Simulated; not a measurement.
# AlH₃: crystal structure

AlH₃ (space group Fd3̄m, No. 227); a = 9.003 Å. The picture shows the structure after relaxing cell and atoms with r²SCAN.

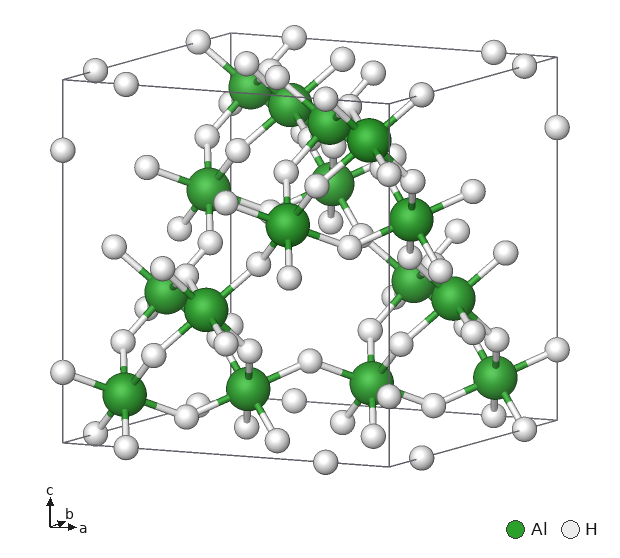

The frame is the conventional cell.

**By how many H atoms is Al surrounded, and in which shape?** Six H, at the corners of an octahedron, 1.71 Å away.

**And seen from H: to which atoms is it bound?** To two Al.

**Which formula do these two numbers give?** Each Al has 6 bonds to H and each H has 2 to Al, so there are 6/2 = 3 H for each Al: AlH₃.

The run says nothing on whether this crystal structure is the stable one.

Cost of the run (cell relaxation, r2SCAN, AlH3, 16 atoms, k-mesh 6×6×6, cutoff 500 eV): 5.8 s of wall time on 4 threads of Arm Neoverse V2, shared host.
